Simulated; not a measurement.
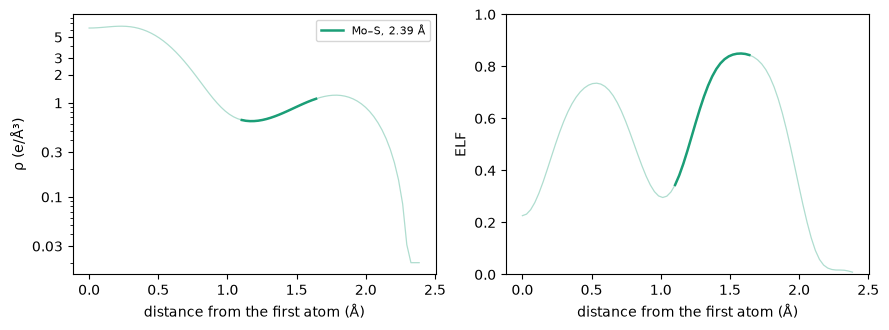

*MoS2. Valence pseudo-density and ELF along straight lines between neighbouring atoms. Thin, pale parts lie inside the atomic spheres.*

Space group R3m; computed pressure about −3 GPa in this cell.

All numbers below come from Kohn-Sham DFT of a periodic cell, HSEsol, built-in PAW.

The density is the valence pseudo-density of a PAW calculation; it isn't the true density close to the nuclei.

What can be read from the curves?

Answer. Mo–S (2.39 Å): ρ is about 0.64 e/Å³ halfway; the ELF peaks at about 0.85 in the valence shell of S, 0.8 Å from its nucleus, and is about 0.50 at the midpoint.

The HSEsol single point behind this took 2.3 min (wall time) on 2 threads of Intel Xeon at 2.5 GHz (Skylake/Cascade Lake). Shared host; development build.
